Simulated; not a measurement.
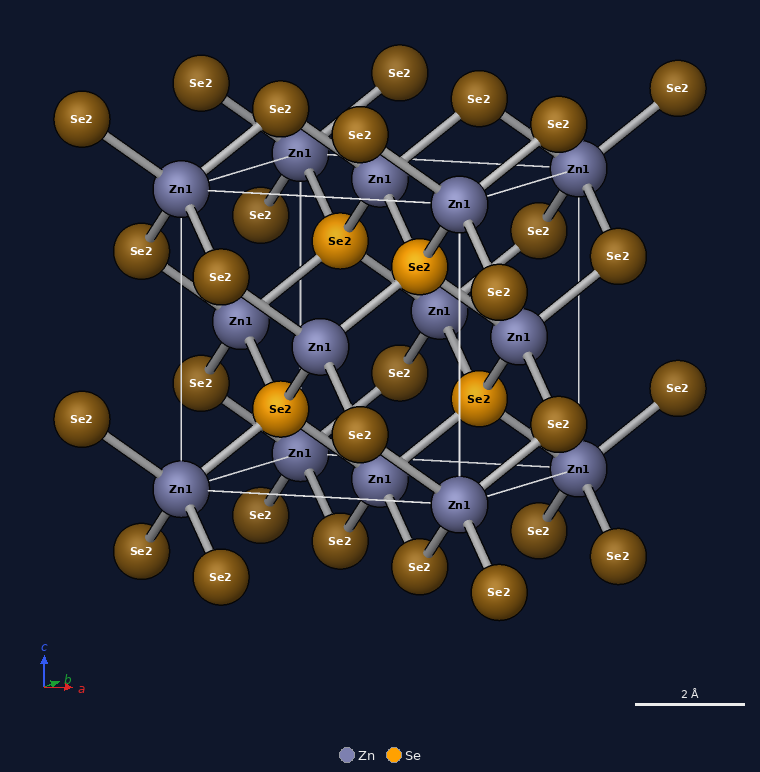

Fig. 1: The input geometry (ball-and-stick view of the cell 4 times as large as that of the calculation, set on its symmetry axes, seen slightly off an axis; neighbours outside the cell are drawn fainter; atoms are numbered from 1 in the order of the input).

**Single-point calculation, with input and output: ZnSe**

- system: ZnSe (F-43m, 2 atoms in the cell)
- method: DFT, LDA, plane waves, PAW, no spin polarisation

The structure derives from an entry of the Crystallography Open Database. Figures and captions count atoms from 1; the log counts them from 0 in places.

**Input file**
```yaml
crystal:
  lattice:
    - [0.0, 2.797040843, 2.797040843]
    - [2.797040843, 0.0, 2.797040843]
    - [2.797040843, 2.797040843, 0.0]
  atoms:
    - { symbol: Zn, position: [0.0, 0.0, 0.0] }
    - { symbol: Se, position: [0.75, 0.75, 0.75] }
basis:
  ecutwfc: 420
kpoints:
  mp_grid: { grid: [8, 8, 8] }
hamiltonian:
  xc: lda
scf:
  occupations: { method: tetrahedron }
  algorithm: density_mixing
output:
  forces: true
  eigenvalues: true
  stress: true
```

Run as:
```bash
dft run input.yaml --threads 1 --pin off --max-ram 3072MiB --backend cpu --events-out ev --progress --plain --runs-dir out
```

**Log**
```
Warning: output.forces, output.stress, relax.cell or npt_langevin: where a Kohn–Sham band that disperses or a degenerate level is filled in part under the method tetrahedron, the forces or the stress that this run publishes need not agree with its energy (scf.occupations.method in the input reference, under Limitations); prefer a smearing scheme for the forces or the stress
Engine: dft, x86_64-unknown-linux-gnu
Pseudopotentials: kind: paw
Pseudopotential: Zn, paw, valence charge 12, recommended cutoff 420 eV (normal), Zn.paw
Pseudopotential: Se, paw, valence charge 16, recommended cutoff 420 eV (normal), Se.paw
Functional definition: SPW92
  exchange = slater_x
  correlation = pw_c
Crystal: 2 atoms, lattice volume = 43.765 Å³
Basis set: ecut = 420 eV, 869 PW (Γ)
Bands: 18, of which v1, the nominal top of the filled ones, is band 14 counted from 1 (13 counted from 0)
Symmetry: 24 space group operations
Space group: F-43m (ITA 216), of the structure as read, at distance tolerance 3.5e-5 Å
k-points: 29 of 512 (time reversal used)
Non-local potential: Zn, projectors of the file, l = 0: 2, l = 1: 2, l = 2: 3, l = 3: 1
Non-local potential: Se, projectors of the file, l = 0: 2, l = 1: 2, l = 2: 3, l = 3: 1
PAW form: soft (Blöchl's): semilocal exchange-correlation on the pseudo side does not see the compensation charge
PAW frozen core: Zn, regenerated for the run's functional, and the local potential with it (the file was generated under x = pbe(κ = 0.804, μ = 0.2195149727645171), c = pbe(β = 0.06672455060314922))
PAW frozen core: Se, regenerated for the run's functional, and the local potential with it (the file was generated under x = pbe(κ = 0.804, μ = 0.2195149727645171), c = pbe(β = 0.06672455060314922))
PAW one-centre angular grid: Zn, 590 points (default); XC on 64 Gauss nodes
PAW one-centre angular grid: Se, 590 points (default); XC on 64 Gauss nodes
Initial density: superposition of atomic densities (neutral atoms: chi_scale 0, normalization atom), corrected by the library's trained network
Initial wavefunctions: pseudopotential atomic-orbital guess
Functional: x = slater, c = lda
SCF iter   1: F=—  HF=-8630.850723 eV  |F-HF|=—  |Δ(HF+E_count)|=         —  Δρ=5.37e-3  dr2=7.21e-3  ethr=1.77e-3  ⟨swp⟩=6.0  Hψ=2768  notcnv=0
preconditioner: auto → none  [insulator: Δε(μ)=1.156 eV  Ē_g=12.052 eV  n_scr=14 (ndim 8)  ℏωp=23.8 eV  f_vac=0.107  ε∞_Penn≈4.9]
SCF iter   2: F=—  HF=-8630.848502 eV  |F-HF|=—  |Δ(HF+E_count)|=   2.22e-3  Δρ=2.03e-3  dr2=8.72e-4  ethr=2.57e-5  ⟨swp⟩=2.1  Hψ=1109  notcnv=0
SCF iter   3: F=—  HF=-8630.848398 eV  |F-HF|=—  |Δ(HF+E_count)|=   1.04e-4  Δρ=1.43e-3  dr2=3.92e-4  ethr=3.11e-6  ⟨swp⟩=2.1  Hψ=874  notcnv=0
SCF iter   4: F=—  HF=-8630.848297 eV  |F-HF|=—  |Δ(HF+E_count)|=   1.01e-4  Δρ=2.60e-4  dr2=2.53e-5  ethr=1.40e-6  ⟨swp⟩=2.0  Hψ=870  notcnv=0
SCF iter   5: F=—  HF=-8630.848286 eV  |F-HF|=—  |Δ(HF+E_count)|=   1.10e-5  Δρ=1.99e-5  dr2=1.86e-7  ethr=9.03e-8  ⟨swp⟩=2.1  Hψ=872  notcnv=0
SCF iter   6: F=-8630.848286 eV  HF=-8630.848286 eV  |F-HF|=3.21e-8  |Δ(HF+E_count)|=   5.82e-8  Δρ=5.33e-6  dr2=7.93e-9  ethr=3.57e-10  ⟨swp⟩=5.0  Hψ=1979  notcnv=0
SCF 1 converged in 6 iterations: F = -8630.848286 eV  dr2 = 7.93e-9
  greatest PAW one-centre occupation: 1.000 electrons in one spin orbital (limit 2), on the Se atom at site 1 (counted from 0), in its partial waves of l = 2
SCF converged after 6 iterations
Stability not checked: this state was not tested for a lower state beside it, because cold or Methfessel-Paxton smearing, or corrected tetrahedra, fill the levels in a way that the test cannot read (fill_not_monotonic; see scf.lower_state_search)
Free energy (F): -8630.848286 eV
Harris-Foulkes:  -8630.848286 eV  (|F-HF|=3.21e-8)
Internal energy: -8630.848286 eV  (E = F + TS)
E sigma→0 (E₀):  -8630.848286 eV
Fermi energy:    7.001821 eV
--- Per-component energies (eV) ---
  E_band       = -382.003097
  E_kinetic    = 251.763530
  E_local      = -4344.612432  (includes V_loc(G=0)·N_el)
  E_nonlocal   = 27.468786
  E_hartree    = 2010.096504
  E_xc         = -239.557159
  E_vxc        = -152.600917  (∫ρ·V_xc dr)
  E_paw        = -3583.079134  (= ΣΔE_a)
  E_vpaw       = -184.220182  (= ΣTr[D̂ρ^β])
  E_aug_tail   = -0.000974  (compensation charges beyond the density's cutoff)
  E_ewald      = -2756.701910
  E_core_change = 3.774504  (= ΣΔE_core)
  E_smearing   = -0.000000  (= −TS)
  E_closure    = 0.000000  (closes the sum)
  Σ components = -8630.848286   (vs F -8630.848286, Δ=0.00e0)
--- Forces (eV/Å), atoms counted from 1 ---
  atom   1  Zn    -0.00000000     0.00000000     0.00000000
  atom   2  Se     0.00000000    -0.00000000     0.00000000
  max |Σ_I F_I| component: 2.36e-16 eV/Å
--- Stress (GPa, compression-positive) ---
       -0.993260      -0.000000      -0.000000
       -0.000000      -0.993260       0.000000
       -0.000000       0.000000      -0.993260
  P = ⅓ Tr σ = -0.9933 GPa (-9.933 kbar)
--- Band table (eV; the first three rows and the last of 29) ---
  k-point 0: bands = ["-40.1305", "-40.1305", "-40.1305", "-40.1252", "-40.1252", "-6.5768", "0.1949", "0.1949", "0.1949", "0.5911", "0.5911", "7.0018", "7.0018", "7.0018", "8.1923", "12.7064", "12.7064", "12.7064"]
  k-point 1: bands = ["-40.1305", "-40.1305", "-40.1305", "-40.1252", "-40.1252", "-6.4683", "0.1994", "0.2119", "0.2119", "0.5895", "0.5895", "5.5961", "6.8366", "6.8366", "9.2245", "12.6476", "12.9744", "12.9744"]
  k-point 2: bands = ["-40.1305", "-40.1304", "-40.1304", "-40.1252", "-40.1252", "-6.1852", "0.2493", "0.2493", "0.2509", "0.5909", "0.5909", "3.7850", "6.4869", "6.4869", "9.6606", "13.3660", "13.3660", "13.5181"]
  k-point 28: bands = ["-40.1304", "-40.1303", "-40.1301", "-40.1253", "-40.1251", "-5.4204", "0.3126", "0.4167", "0.5522", "0.5588", "0.9246", "2.0612", "4.0390", "4.1175", "12.3507", "12.6290", "13.9001", "14.5655"]
```

**Summary**

| quantity | value |
| --- | --- |
| outcome | converged |
| space group (tolerance 0.01 Å) | F-43m (216) |
| electrons treated | 28 |
| free energy | −8630.8483 eV |
| Fermi energy | 7.002 eV |
| gap on the k-point mesh | 1.19 eV |
| pressure | −0.99 GPa |
| largest force (length of the vector) | under 0.001 eV/Å |
| hardware | 1 thread of Intel Xeon Gold (Sapphire Rapids), 64 GiB of memory available, shared host |
| wall time | 1.1 s |
| peak memory | 0.37 GiB |

**Remarks**

Settings chosen away from the usual ones: scf.occupations.method set to tetrahedron (from fixed); scf.algorithm set to density_mixing.
